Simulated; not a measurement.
Run report: C₂H₄BClO, molecular dynamics (part 1 of 2)

System: C₂H₄BClO, SMILES C=C(O)BCl.
Method: RKS BLYP-d3bj/6-31G*.

The geometry comes from this level: PBE0-D4/def2-TZVP. Figures and captions count atoms from 1; the log counts them from 0 in places.

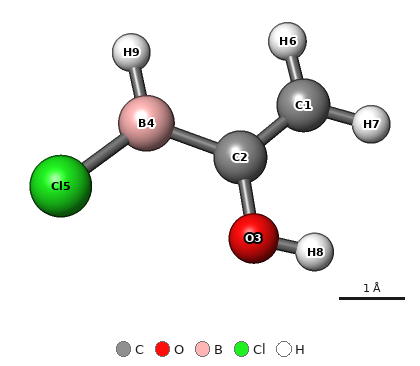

*The starting structure (ball-and-stick view, seen at a tilt; atoms are numbered from 1 in the order of the input).*

Bond lengths as drawn: B–C 1.54 Å, B–Cl 1.74 Å, B–H 1.19 Å, C–C 1.34 Å, C–H 1.08 to 1.09 Å, C–O 1.36 Å and H–O 0.96 Å.

### Results in brief

| quantity | value |
| --- | --- |
| outcome | finished |
| mean temperature over the second half | 269 K |
| trajectory | 20 steps, 10 fs |
| ensemble | nvt_nose_hoover |
| temperature in the input | 500 K |
| time step | 0.5 fs |
| potential energy (last step) | −17383.0615 eV |
| mean-field energy (last step) | −17382.6703 eV |
| dispersion energy (last step) | −0.3912 eV |
| SCF solution under orbital rotations (last step) | stable |
| largest force (length of the vector) (last step) | 2.263 eV/Å |
| dipole moment (last step) | 3.08 D |
| hardware | 2 threads of Intel Xeon, 11 GiB of memory available, shared host |
| wall time | 16 s (CPU time 30 s) |
| peak memory | 0.47 GiB |

So short a trajectory is not equilibrated. The temperature stays far from the 500 K of the thermostat over the second half: the run isn't equilibrated.

### The input
```yaml
crystal:
  periodic: [false, false, false]
  atoms:
    - {symbol: C, position_ang: [0.963526, 0.088096, 0.825711]}
    - {symbol: C, position_ang: [-0.122117, -0.210637, 0.096490]}
    - {symbol: O, position_ang: [-0.976098, -1.222098, 0.386722]}
    - {symbol: B, position_ang: [-0.424628, 0.647714, -1.151887]}
    - {symbol: Cl, position_ang: [-1.812408, 0.335756, -2.150444]}
    - {symbol: H, position_ang: [1.596890, 0.911500, 0.527050]}
    - {symbol: H, position_ang: [1.246139, -0.464771, 1.718381]}
    - {symbol: H, position_ang: [-0.680189, -1.677667, 1.181890]}
    - {symbol: H, position_ang: [0.297484, 1.545906, -1.450911]}
basis:
  gaussian: {orbitals: "6-31G*"}
hamiltonian: {xc: {name: BLYP}, dispersion: d3bj}
md: {timestep: 0.5 fs, n_steps: 20, ensemble: nvt_nose_hoover, temperature: 500, initial_velocities: maxwell_boltzmann, seed: 743}
```

Run as:
```bash
dft run in.yaml --threads 2 --pin off --events-out ev --progress --plain --max-ram 4352MiB
```

### What the program printed
```
Functional definition: BLYP
  name "BLYP"
  cite "Becke, Phys. Rev. A 38, 3098 (1988) doi:10.1103/PhysRevA.38.3098"
  cite "Lee, Yang & Parr, Phys. Rev. B 37, 785 (1988) doi:10.1103/PhysRevB.37.785"
  parameter beta = 0.0042
  parameter a = 0.04918
  parameter b = 0.132
  parameter c = 0.2533
  parameter d = 0.349
  exchange = b88_x(beta = beta)
  correlation = lyp_c(a = a, b = b, c = c, d = d)
1009 factors; their error is unknown
mean field evaluation 1: about -17375.8629 eV, gradient 5.6e1 eV
mean field evaluation 2: about -17357.9344 eV, gradient 9.6e1 eV
mean field evaluation 4: about -17382.5677 eV, gradient 1.2e1 eV
mean field evaluation 8: about -17382.9462 eV, gradient 9.4e-2 eV
mean field evaluation 16: about -17382.8788 eV, gradient 8.8e-5 eV
mean field -17382.87882938 eV, -638.8090144412 hartree, gradient 1.2e-5 eV, S^2 0.000000; 0 other end points of the search recorded, 0 dependent functions left out
the calculation of the forces begins
reference -17382.87911192 eV, -638.8090248245 hartree; 23, 23 occupied and 64, 64 virtual orbitals, 1009 factors
md step     0: t =     0.00 fs  T =   500.0 K  F+E_penalty+E_count = -17383.27651025 eV  E_kin = 0.452410 eV  conserved = -17382.82410025 eV  (29 SCF iters)
these checks for a lower state are left out or cut short: starts, cluster_reference, orbital_swaps, neighbouring_geometries, increment
1009 factors; their error is unknown
mean field -17382.87730117 eV, -638.8089582804 hartree, gradient 9.1e-6 eV, S^2 0.000000; 0 other end points of the search recorded, 0 dependent functions left out
[... from here on the field's lines of each further geometry are left out, up to the last ...]
md step     1: t =     0.50 fs  T =   497.9 K  F+E_penalty+E_count = -17383.27467630 eV  E_kin = 0.450519 eV  conserved = -17382.82415729 eV  (33 SCF iters, 3 dispersion substeps)
md step     2: t =     1.00 fs  T =   489.8 K  F+E_penalty+E_count = -17383.26737829 eV  E_kin = 0.443151 eV  conserved = -17382.82422767 eV  (33 SCF iters, 3 dispersion substeps)
md step     3: t =     1.50 fs  T =   474.6 K  F+E_penalty+E_count = -17383.25368108 eV  E_kin = 0.429426 eV  conserved = -17382.82425607 eV  (33 SCF iters, 3 dispersion substeps)
md step     4: t =     2.00 fs  T =   452.2 K  F+E_penalty+E_count = -17383.23333138 eV  E_kin = 0.409138 eV  conserved = -17382.82419582 eV  (33 SCF iters, 3 dispersion substeps)
md step     5: t =     2.50 fs  T =   423.7 K  F+E_penalty+E_count = -17383.20743283 eV  E_kin = 0.383397 eV  conserved = -17382.82404186 eV  (33 SCF iters, 3 dispersion substeps)
md step     6: t =     3.00 fs  T =   392.0 K  F+E_penalty+E_count = -17383.17851074 eV  E_kin = 0.354690 eV  conserved = -17382.82383291 eV  (33 SCF iters, 3 dispersion substeps)
md step     7: t =     3.50 fs  T =   360.6 K  F+E_penalty+E_count = -17383.14991911 eV  E_kin = 0.326311 eV  conserved = -17382.82362968 eV  (33 SCF iters, 3 dispersion substeps)
md step     8: t =     4.00 fs  T =   333.2 K  F+E_penalty+E_count = -17383.12490328 eV  E_kin = 0.301449 eV  conserved = -17382.82348864 eV  (33 SCF iters, 3 dispersion substeps)
md step     9: t =     4.50 fs  T =   312.0 K  F+E_penalty+E_count = -17383.10571641 eV  E_kin = 0.282323 eV  conserved = -17382.82344459 eV  (33 SCF iters, 3 dispersion substeps)
md step    10: t =     5.00 fs  T =   298.0 K  F+E_penalty+E_count = -17383.09306810 eV  E_kin = 0.269636 eV  conserved = -17382.82350391 eV  (33 SCF iters, 3 dispersion substeps)
md step    11: t =     5.50 fs  T =   290.1 K  F+E_penalty+E_count = -17383.08602149 eV  E_kin = 0.262473 eV  conserved = -17382.82364611 eV  (34 SCF iters, 3 dispersion substeps)
md step    12: t =     6.00 fs  T =   285.8 K  F+E_penalty+E_count = -17383.08233373 eV  E_kin = 0.258635 eV  conserved = -17382.82382703 eV  (34 SCF iters, 3 dispersion substeps)
md step    13: t =     6.50 fs  T =   282.2 K  F+E_penalty+E_count = -17383.07917283 eV  E_kin = 0.255350 eV  conserved = -17382.82398681 eV  (34 SCF iters, 3 dispersion substeps)
md step    14: t =     7.00 fs  T =   276.5 K  F+E_penalty+E_count = -17383.07407976 eV  E_kin = 0.250223 eV  conserved = -17382.82406200 eV  (34 SCF iters, 3 dispersion substeps)
md step    15: t =     7.50 fs  T =   267.7 K  F+E_penalty+E_count = -17383.06596466 eV  E_kin = 0.242209 eV  conserved = -17382.82400602 eV  (34 SCF iters, 3 dispersion substeps)
md step    16: t =     8.00 fs  T =   256.7 K  F+E_penalty+E_count = -17383.05580828 eV  E_kin = 0.232292 eV  conserved = -17382.82381542 eV  (34 SCF iters, 3 dispersion substeps)
md step    17: t =     8.50 fs  T =   247.0 K  F+E_penalty+E_count = -17383.04666472 eV  E_kin = 0.223466 eV  conserved = -17382.82355098 eV  (30 SCF iters, 3 dispersion substeps)
md step    18: t =     9.00 fs  T =   242.9 K  F+E_penalty+E_count = -17383.04267364 eV  E_kin = 0.219753 eV  conserved = -17382.82332954 eV  (33 SCF iters, 3 dispersion substeps)
md step    19: t =     9.50 fs  T =   248.1 K  F+E_penalty+E_count = -17383.04724390 eV  E_kin = 0.224442 eV  conserved = -17382.82327286 eV  (33 SCF iters, 3 dispersion substeps)
the calculation of the forces begins
reference -17382.67027949 eV, -638.8013503742 hartree; 23, 23 occupied and 64, 64 virtual orbitals, 1009 factors
1009 factors; their error is unknown
mean field evaluation 192: about -17382.6698 eV, gradient 2.8e-1 eV
mean field -17382.66999841 eV, -638.8013400446 hartree, gradient 1.5e-5 eV, S^2 0.000000; 1 other end points of the search recorded, 0 dependent functions left out
the calculation of the forces begins
reference -17382.67027949 eV, -638.8013503742 hartree; 23, 23 occupied and 64, 64 virtual orbitals, 1009 factors
md step    20: t =    10.00 fs  T =   263.4 K  F+E_penalty+E_count = -17383.06121517 eV  E_kin = 0.238327 eV  conserved = -17382.82343104 eV  (30 SCF iters, 3 dispersion substeps)
```

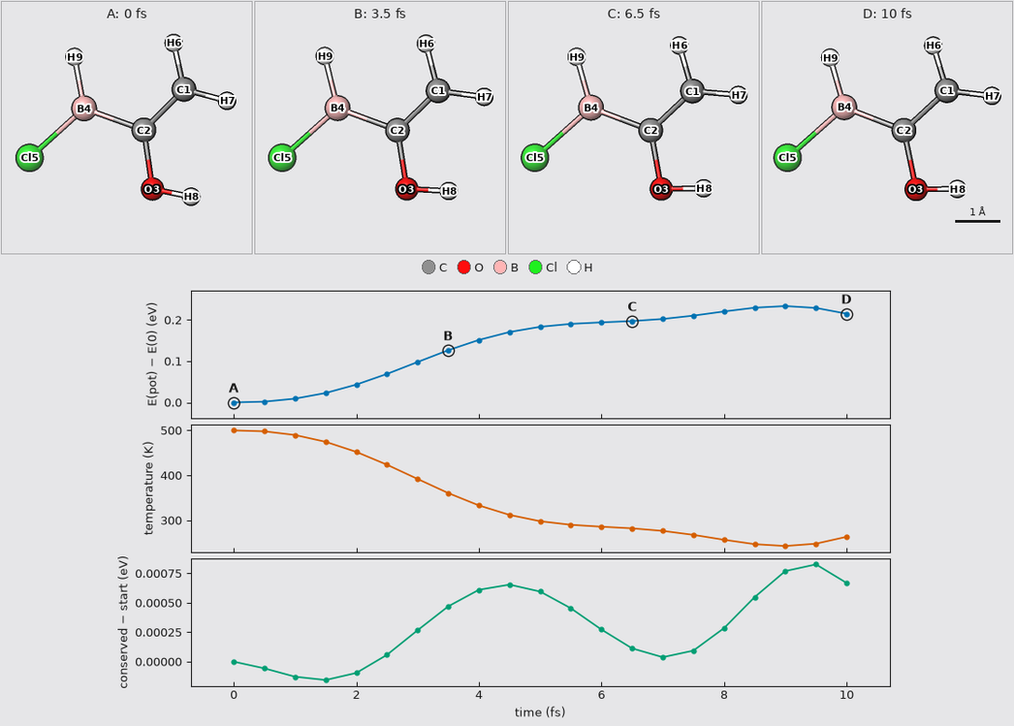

*Frames of the molecular dynamics (ball-and-stick, seen at a tilt) above the curves, on which the letters mark them.*

The trajectory kept here has 21 frames over 10 fs. The temperature starts at 500 K, ranges from 243 to 500 K and averages 269 K over the second half. The potential energy ends 0.215 eV above its first value. The conserved quantity stays within 0.00098 eV. After an unweighted best fit of the last frame on the first, the root-mean-square displacement is 0.09 Å.

```
Total energy: -17383.06149625 eV, -638.8157273251 hartree
Atom 0 at     0.973531     0.047758     0.879422 Å, force    -0.228939     1.188776    -1.912175 eV/Å
Atom 1 at    -0.135555    -0.207507     0.102443 Å, force     0.879355    -0.007397     0.929907 eV/Å
Atom 2 at    -0.947259    -1.250560     0.470459 Å, force    -0.936509     0.215702    -1.207933 eV/Å
Atom 3 at    -0.410185     0.667414    -1.161330 Å, force    -1.042874    -0.563770     0.172955 eV/Å
Atom 4 at    -1.836725     0.354523    -2.202812 Å, force     0.263461    -0.111539     0.237965 eV/Å
Atom 5 at     1.552955     0.872079     0.497758 Å, force     0.590026     0.461872     0.113444 eV/Å
Atom 6 at     1.416169    -0.468167     1.712664 Å, force    -0.248695    -0.605419     0.586143 eV/Å
Atom 7 at    -0.435550    -1.669236     1.162884 Å, force     0.138940    -0.905153     1.003246 eV/Å
Atom 8 at     0.210254     1.604114    -1.493938 Å, force     0.585236     0.326928     0.076447 eV/Å
Dipole moment:     0.455677    -0.109138     0.436299 e Å
```

### Trajectory as extended XYZ (Å, eV, eV/Å), 21 frames, from step=0 to step=20
```
9
Properties=species:S:1:pos:R:3:forces:R:3 step=0 time_fs=0.0 energy=-17383.27651 temperature=500.0
C     0.9635    0.0881    0.8257    0.6740   0.2132   0.4190
C    -0.1221   -0.2106    0.0965   -0.2478   0.3576  -0.6415
O    -0.9761   -1.2221    0.3867   -0.9825  -0.3241  -0.5969
B    -0.4246    0.6477   -1.1519    0.4020   0.1182   0.2553
Cl   -1.8124    0.3358   -2.1504   -0.5955  -0.1101  -0.4552
H     1.5969    0.9115    0.5271    0.2413   0.2318  -0.0203
H     1.2461   -0.4648    1.7184    0.1278  -0.1480   0.2896
H    -0.6802   -1.6777    1.1819    0.3005  -0.4507   0.7947
H     0.2975    1.5459   -1.4509    0.0802   0.1120  -0.0447
9
Properties=species:S:1:pos:R:3:forces:R:3 step=1 time_fs=0.5 energy=-17383.27468 temperature=497.9
C     0.9605    0.0840    0.8278    1.0659   0.4350   0.5101
C    -0.1222   -0.2112    0.0980   -0.3393   0.3778  -0.7458
O    -0.9739   -1.2221    0.3904   -0.9867  -0.3935  -0.5305
B    -0.4243    0.6479   -1.1525    0.4276   0.2158   0.2184
Cl   -1.8134    0.3368   -2.1529   -0.5588  -0.1222  -0.4171
H     1.5942    0.9120    0.5213    0.1316   0.0875   0.0389
H     1.2654   -0.4630    1.7232    0.0016  -0.1008   0.1337
H    -0.6568   -1.6709    1.1818    0.2343  -0.4952   0.7764
H     0.2931    1.5551   -1.4579    0.0239  -0.0043   0.0160
9
Properties=species:S:1:pos:R:3:forces:R:3 step=2 time_fs=1.0 energy=-17383.26738 temperature=489.8
C     0.9577    0.0799    0.8301    1.4499   0.6463   0.6011
C    -0.1224   -0.2117    0.0994   -0.4181   0.3940  -0.8318
O    -0.9719   -1.2222    0.3940   -0.9387  -0.5231  -0.3546
B    -0.4238    0.6481   -1.1530    0.4456   0.3128   0.1757
Cl   -1.8145    0.3378   -2.1555   -0.5199  -0.1333  -0.3780
H     1.5918    0.9127    0.5157    0.0240  -0.0564   0.1011
H     1.2848   -0.4614    1.7283   -0.1330  -0.0469  -0.0340
H    -0.6328   -1.6654    1.1836    0.1191  -0.4747   0.6443
H     0.2887    1.5642   -1.4649   -0.0290  -0.1186   0.0763
9
Properties=species:S:1:pos:R:3:forces:R:3 step=3 time_fs=1.5 energy=-17383.25368 temperature=474.6
C     0.9552    0.0760    0.8324    1.8041   0.8405   0.6787
C    -0.1227   -0.2122    0.1006   -0.4796   0.4064  -0.8957
O    -0.9701   -1.2224    0.3975   -0.8414  -0.6954  -0.0970
B    -0.4233    0.6485   -1.1535    0.4520   0.4026   0.1301
Cl   -1.8156    0.3388   -2.1580   -0.4791  -0.1433  -0.3380
H     1.5895    0.9133    0.5103   -0.0711  -0.1868   0.1612
H     1.3037   -0.4599    1.7334   -0.2694   0.0051  -0.1981
H    -0.6086   -1.6609    1.1869   -0.0413  -0.4042   0.4247
H     0.2843    1.5730   -1.4716   -0.0743  -0.2250   0.1340
9
Properties=species:S:1:pos:R:3:forces:R:3 step=4 time_fs=2.0 energy=-17383.23333 temperature=452.2
C     0.9530    0.0723    0.8349    2.1091   1.0125   0.7314
C    -0.1231   -0.2125    0.1017   -0.5202   0.4151  -0.9342
O    -0.9683   -1.2227    0.4010   -0.7070  -0.8864   0.2023
B    -0.4227    0.6489   -1.1539    0.4441   0.4799   0.0845
Cl   -1.8167    0.3399   -2.1606   -0.4367  -0.1520  -0.2977
H     1.5870    0.9134    0.5053   -0.1460  -0.2932   0.2150
H     1.3221   -0.4584    1.7380   -0.4009   0.0479  -0.3449
H    -0.5845   -1.6575    1.1913   -0.2337  -0.3054   0.1565
H     0.2797    1.5814   -1.4781   -0.1088  -0.3184   0.1871
```
